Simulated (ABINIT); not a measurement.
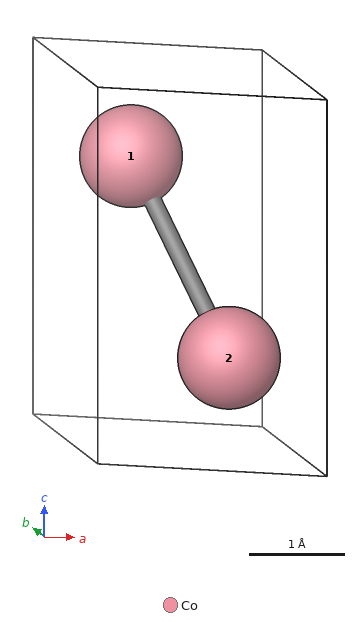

Figure 1. The structure as given in the input (ball-and-stick view of the cell of the calculation, seen slightly off an axis; atoms are numbered from 1 in the order of the input). An atom can appear more than once, as a periodic image.

# Run report: Co, single-point calculation (part 1 of 2)

System: Co (P-3m1, 2 atoms in the cell).
Method: Kohn-Sham DFT of a periodic cell, PBE, JTH PAW PBE v2.0, spin-polarised (ABINIT 10.8.3).

The structure derives from a Materials Project entry.

Input file:
```
# Pseudopotentials
pp_dirpath "./"
pseudos "Co.GGA_PBE-JTH.xml"

# Structure
acell 2.4873648738 2.4873648738 4.0632895034 Angstrom
rprim
     1.0000000000     0.0000000000     0.0000000000
    -0.5000000000     0.8660254038     0.0000000000
     0.0000000000     0.0000000000     1.0000000000
ntypat 1
znucl 27
natom 2
typat 1 1
xcart
    -0.0000000002     2.7137993662     5.6831605137
     2.3502191920     1.3568996829     1.9953438128

# Plane-wave basis
ecut 26.0
pawecutdg 48.0
pawxcdev 0

# k points
kptopt 1
ngkpt 10 10 6
nshiftk 1
shiftk 0.0 0.0 0.0

# Exchange and correlation
ixc 11

# Bands and occupations
nband 22
occopt 3
tsmear 0.00183747

# Spin
nsppol 2
spinat
     0.0000000000     0.0000000000    -1.9800000000
     0.0000000000     0.0000000000    -2.3400000000

# SCF cycle
nstep 100
tolvrs 1.0e-9

# Output
iomode 3
prtwf 0
prtden 0
prteig 0
prtebands 0
enunit 2
```

Hardware: 1 thread of Arm Neoverse V2, 24 GiB of memory available, shared host.

Run as:
```bash
abinit run.abi > log 2>&1
```

Output:
```
.Version 10.8.3 of ABINIT
 Symmetries : space group P3 m 1 (#156); Bravais hP (primitive hexag.)
================================================================================
 Values of the parameters that define the memory need of the present run
     intxc =       0    ionmov =       0      iscf =      17    lmnmax =      18
     lnmax =       6     mgfft =      36  mpssoang =       3    mqgrid =    3001
     natom =       2  nloc_mem =       2    nspden =       2   nspinor =       1
    nsppol =       2      nsym =       6    n1xccc =       1    ntypat =       1
    occopt =       3   xclevel =       2
       mpw =         953          nfft =       20736          nkpt =          72
 PAW method is used; the additional fine FFT grid is defined by:
   mgfftf=        48    nfftf =     43200
================================================================================
================================================================================

--------------------------------------------------------------------------------
------------- Echo of variables that govern the present computation ------------
--------------------------------------------------------------------------------
 -outvars: echo values of preprocessed input variables --------
            acell      4.7004383867E+00  4.7004383867E+00  7.6785043317E+00 Bohr
              amu      5.89332000E+01
             ecut      2.60000000E+01 Hartree
           enunit           2
                       outvar_i_n : Printing only first  50 k-points.
              ixc          11
                       outvar_i_n : Printing only first  50 k-points.
         kptrlatt       10    0    0      0   10    0      0    0    6
          kptrlen      4.60710260E+01
            natom           2
            nband          22
            ngfft          24      24      36
          ngfftdg          30      30      48
             nkpt          72
           nspden           2
           nsppol           2
            nstep         100
             nsym           6
           ntypat           1
                       prtocc : prtvol=0, do not print more k-points.
                       1.000000  1.000000  1.000000  1.000000  1.000000  1.000000
                       1.000000  1.000000  1.000000  1.000000  1.000000  1.000000
                       1.000000  1.000000  1.000000  1.000000  1.000000  0.000000
                       0.000000  0.000000  0.000000  0.000000
                       1.000000  1.000000  1.000000  1.000000  1.000000  1.000000
                       1.000000  1.000000  1.000000  1.000000  1.000000  1.000000
                       1.000000  1.000000  1.000000  1.000000  1.000000  0.000000
                       0.000000  0.000000  0.000000  0.000000
                       1.000000  1.000000  1.000000  1.000000  1.000000  1.000000
                       1.000000  1.000000  1.000000  1.000000  1.000000  1.000000
                       1.000000  1.000000  1.000000  1.000000  1.000000  0.000000
                       0.000000  0.000000  0.000000  0.000000
                       1.000000  1.000000  1.000000  1.000000  1.000000  1.000000
                       1.000000  1.000000  1.000000  1.000000  1.000000  1.000000
                       1.000000  1.000000  1.000000  1.000000  1.000000  0.000000
                       0.000000  0.000000  0.000000  0.000000
                       1.000000  1.000000  1.000000  1.000000  1.000000  1.000000
                       1.000000  1.000000  1.000000  1.000000  1.000000  1.000000
                       1.000000  1.000000  1.000000  1.000000  1.000000  0.000000
                       0.000000  0.000000  0.000000  0.000000
                       1.000000  1.000000  1.000000  1.000000  1.000000  1.000000
                       1.000000  1.000000  1.000000  1.000000  1.000000  1.000000
                       1.000000  1.000000  1.000000  1.000000  1.000000  0.000000
                       0.000000  0.000000  0.000000  0.000000
                       1.000000  1.000000  1.000000  1.000000  1.000000  1.000000
                       1.000000  1.000000  1.000000  1.000000  1.000000  1.000000
                       1.000000  1.000000  1.000000  1.000000  1.000000  0.000000
                       0.000000  0.000000  0.000000  0.000000
                       1.000000  1.000000  1.000000  1.000000  1.000000  1.000000
                       1.000000  1.000000  1.000000  1.000000  1.000000  1.000000
                       1.000000  1.000000  1.000000  1.000000  1.000000  0.000000
                       0.000000  0.000000  0.000000  0.000000
                       1.000000  1.000000  1.000000  1.000000  1.000000  1.000000
                       1.000000  1.000000  1.000000  1.000000  1.000000  1.000000
                       1.000000  1.000000  1.000000  1.000000  1.000000  0.000000
                       0.000000  0.000000  0.000000  0.000000
                       1.000000  1.000000  1.000000  1.000000  1.000000  1.000000
                       1.000000  1.000000  1.000000  1.000000  1.000000  1.000000
                       1.000000  1.000000  1.000000  1.000000  1.000000  0.000000
                       0.000000  0.000000  0.000000  0.000000
                       1.000000  1.000000  1.000000  1.000000  1.000000  1.000000
                       1.000000  1.000000  1.000000  1.000000  1.000000  1.000000
                       1.000000  1.000000  1.000000  1.000000  1.000000  0.000000
                       0.000000  0.000000  0.000000  0.000000
                       1.000000  1.000000  1.000000  1.000000  1.000000  1.000000
                       1.000000  1.000000  1.000000  1.000000  1.000000  1.000000
                       1.000000  1.000000  1.000000  1.000000  1.000000  0.000000
                       0.000000  0.000000  0.000000  0.000000
                       1.000000  1.000000  1.000000  1.000000  1.000000  1.000000
                       1.000000  1.000000  1.000000  1.000000  1.000000  1.000000
                       1.000000  1.000000  1.000000  1.000000  1.000000  0.000000
                       0.000000  0.000000  0.000000  0.000000
                       1.000000  1.000000  1.000000  1.000000  1.000000  1.000000
                       1.000000  1.000000  1.000000  1.000000  1.000000  1.000000
                       1.000000  1.000000  1.000000  1.000000  1.000000  0.000000
                       0.000000  0.000000  0.000000  0.000000
                       1.000000  1.000000  1.000000  1.000000  1.000000  1.000000
                       1.000000  1.000000  1.000000  1.000000  1.000000  1.000000
                       1.000000  1.000000  1.000000  1.000000  1.000000  0.000000
                       0.000000  0.000000  0.000000  0.000000
                       1.000000  1.000000  1.000000  1.000000  1.000000  1.000000
                       1.000000  1.000000  1.000000  1.000000  1.000000  1.000000
                       1.000000  1.000000  1.000000  1.000000  1.000000  0.000000
                       0.000000  0.000000  0.000000  0.000000
                       1.000000  1.000000  1.000000  1.000000  1.000000  1.000000
                       1.000000  1.000000  1.000000  1.000000  1.000000  1.000000
                       1.000000  1.000000  1.000000  1.000000  1.000000  0.000000
                       0.000000  0.000000  0.000000  0.000000
                       1.000000  1.000000  1.000000  1.000000  1.000000  1.000000
                       1.000000  1.000000  1.000000  1.000000  1.000000  1.000000
                       1.000000  1.000000  1.000000  1.000000  1.000000  0.000000
                       0.000000  0.000000  0.000000  0.000000
                       1.000000  1.000000  1.000000  1.000000  1.000000  1.000000
                       1.000000  1.000000  1.000000  1.000000  1.000000  1.000000
                       1.000000  1.000000  1.000000  1.000000  1.000000  0.000000
                       0.000000  0.000000  0.000000  0.000000
                       1.000000  1.000000  1.000000  1.000000  1.000000  1.000000
                       1.000000  1.000000  1.000000  1.000000  1.000000  1.000000
                       1.000000  1.000000  1.000000  1.000000  1.000000  0.000000
                       0.000000  0.000000  0.000000  0.000000
                       1.000000  1.000000  1.000000  1.000000  1.000000  1.000000
                       1.000000  1.000000  1.000000  1.000000  1.000000  1.000000
                       1.000000  1.000000  1.000000  1.000000  1.000000  0.000000
                       0.000000  0.000000  0.000000  0.000000
                       1.000000  1.000000  1.000000  1.000000  1.000000  1.000000
                       1.000000  1.000000  1.000000  1.000000  1.000000  1.000000
                       1.000000  1.000000  1.000000  1.000000  1.000000  0.000000
                       0.000000  0.000000  0.000000  0.000000
                       1.000000  1.000000  1.000000  1.000000  1.000000  1.000000
                       1.000000  1.000000  1.000000  1.000000  1.000000  1.000000
                       1.000000  1.000000  1.000000  1.000000  1.000000  0.000000
                       0.000000  0.000000  0.000000  0.000000
                       1.000000  1.000000  1.000000  1.000000  1.000000  1.000000
                       1.000000  1.000000  1.000000  1.000000  1.000000  1.000000
                       1.000000  1.000000  1.000000  1.000000  1.000000  0.000000
                       0.000000  0.000000  0.000000  0.000000
                       1.000000  1.000000  1.000000  1.000000  1.000000  1.000000
                       1.000000  1.000000  1.000000  1.000000  1.000000  1.000000
                       1.000000  1.000000  1.000000  1.000000  1.000000  0.000000
                       0.000000  0.000000  0.000000  0.000000
                       1.000000  1.000000  1.000000  1.000000  1.000000  1.000000
                       1.000000  1.000000  1.000000  1.000000  1.000000  1.000000
                       1.000000  1.000000  1.000000  1.000000  1.000000  0.000000
                       0.000000  0.000000  0.000000  0.000000
                       1.000000  1.000000  1.000000  1.000000  1.000000  1.000000
                       1.000000  1.000000  1.000000  1.000000  1.000000  1.000000
                       1.000000  1.000000  1.000000  1.000000  1.000000  0.000000
                       0.000000  0.000000  0.000000  0.000000
                       1.000000  1.000000  1.000000  1.000000  1.000000  1.000000
                       1.000000  1.000000  1.000000  1.000000  1.000000  1.000000
                       1.000000  1.000000  1.000000  1.000000  1.000000  0.000000
                       0.000000  0.000000  0.000000  0.000000
                       1.000000  1.000000  1.000000  1.000000  1.000000  1.000000
                       1.000000  1.000000  1.000000  1.000000  1.000000  1.000000
                       1.000000  1.000000  1.000000  1.000000  1.000000  0.000000
                       0.000000  0.000000  0.000000  0.000000
                       1.000000  1.000000  1.000000  1.000000  1.000000  1.000000
                       1.000000  1.000000  1.000000  1.000000  1.000000  1.000000
                       1.000000  1.000000  1.000000  1.000000  1.000000  0.000000
                       0.000000  0.000000  0.000000  0.000000
                       1.000000  1.000000  1.000000  1.000000  1.000000  1.000000
                       1.000000  1.000000  1.000000  1.000000  1.000000  1.000000
                       1.000000  1.000000  1.000000  1.000000  1.000000  0.000000
                       0.000000  0.000000  0.000000  0.000000
                       1.000000  1.000000  1.000000  1.000000  1.000000  1.000000
                       1.000000  1.000000  1.000000  1.000000  1.000000  1.000000
                       1.000000  1.000000  1.000000  1.000000  1.000000  0.000000
                       0.000000  0.000000  0.000000  0.000000
                       1.000000  1.000000  1.000000  1.000000  1.000000  1.000000
                       1.000000  1.000000  1.000000  1.000000  1.000000  1.000000
                       1.000000  1.000000  1.000000  1.000000  1.000000  0.000000
                       0.000000  0.000000  0.000000  0.000000
                       1.000000  1.000000  1.000000  1.000000  1.000000  1.000000
                       1.000000  1.000000  1.000000  1.000000  1.000000  1.000000
                       1.000000  1.000000  1.000000  1.000000  1.000000  0.000000
                       0.000000  0.000000  0.000000  0.000000
                       1.000000  1.000000  1.000000  1.000000  1.000000  1.000000
                       1.000000  1.000000  1.000000  1.000000  1.000000  1.000000
                       1.000000  1.000000  1.000000  1.000000  1.000000  0.000000
                       0.000000  0.000000  0.000000  0.000000
                       1.000000  1.000000  1.000000  1.000000  1.000000  1.000000
                       1.000000  1.000000  1.000000  1.000000  1.000000  1.000000
                       1.000000  1.000000  1.000000  1.000000  1.000000  0.000000
                       0.000000  0.000000  0.000000  0.000000
                       1.000000  1.000000  1.000000  1.000000  1.000000  1.000000
                       1.000000  1.000000  1.000000  1.000000  1.000000  1.000000
                       1.000000  1.000000  1.000000  1.000000  1.000000  0.000000
                       0.000000  0.000000  0.000000  0.000000
                       1.000000  1.000000  1.000000  1.000000  1.000000  1.000000
                       1.000000  1.000000  1.000000  1.000000  1.000000  1.000000
                       1.000000  1.000000  1.000000  1.000000  1.000000  0.000000
                       0.000000  0.000000  0.000000  0.000000
                       1.000000  1.000000  1.000000  1.000000  1.000000  1.000000
                       1.000000  1.000000  1.000000  1.000000  1.000000  1.000000
                       1.000000  1.000000  1.000000  1.000000  1.000000  0.000000
                       0.000000  0.000000  0.000000  0.000000
                       1.000000  1.000000  1.000000  1.000000  1.000000  1.000000
                       1.000000  1.000000  1.000000  1.000000  1.000000  1.000000
                       1.000000  1.000000  1.000000  1.000000  1.000000  0.000000
                       0.000000  0.000000  0.000000  0.000000
                       1.000000  1.000000  1.000000  1.000000  1.000000  1.000000
                       1.000000  1.000000  1.000000  1.000000  1.000000  1.000000
                       1.000000  1.000000  1.000000  1.000000  1.000000  0.000000
                       0.000000  0.000000  0.000000  0.000000
                       1.000000  1.000000  1.000000  1.000000  1.000000  1.000000
                       1.000000  1.000000  1.000000  1.000000  1.000000  1.000000
                       1.000000  1.000000  1.000000  1.000000  1.000000  0.000000
                       0.000000  0.000000  0.000000  0.000000
                       1.000000  1.000000  1.000000  1.000000  1.000000  1.000000
                       1.000000  1.000000  1.000000  1.000000  1.000000  1.000000
                       1.000000  1.000000  1.000000  1.000000  1.000000  0.000000
                       0.000000  0.000000  0.000000  0.000000
                       1.000000  1.000000  1.000000  1.000000  1.000000  1.000000
                       1.000000  1.000000  1.000000  1.000000  1.000000  1.000000
                       1.000000  1.000000  1.000000  1.000000  1.000000  0.000000
                       0.000000  0.000000  0.000000  0.000000
                       1.000000  1.000000  1.000000  1.000000  1.000000  1.000000
                       1.000000  1.000000  1.000000  1.000000  1.000000  1.000000
                       1.000000  1.000000  1.000000  1.000000  1.000000  0.000000
                       0.000000  0.000000  0.000000  0.000000
                       1.000000  1.000000  1.000000  1.000000  1.000000  1.000000
                       1.000000  1.000000  1.000000  1.000000  1.000000  1.000000
                       1.000000  1.000000  1.000000  1.000000  1.000000  0.000000
                       0.000000  0.000000  0.000000  0.000000
                       1.000000  1.000000  1.000000  1.000000  1.000000  1.000000
                       1.000000  1.000000  1.000000  1.000000  1.000000  1.000000
                       1.000000  1.000000  1.000000  1.000000  1.000000  0.000000
                       0.000000  0.000000  0.000000  0.000000
                       1.000000  1.000000  1.000000  1.000000  1.000000  1.000000
                       1.000000  1.000000  1.000000  1.000000  1.000000  1.000000
                       1.000000  1.000000  1.000000  1.000000  1.000000  0.000000
                       0.000000  0.000000  0.000000  0.000000
                       1.000000  1.000000  1.000000  1.000000  1.000000  1.000000
                       1.000000  1.000000  1.000000  1.000000  1.000000  1.000000
                       1.000000  1.000000  1.000000  1.000000  1.000000  0.000000
                       0.000000  0.000000  0.000000  0.000000
                       1.000000  1.000000  1.000000  1.000000  1.000000  1.000000
```
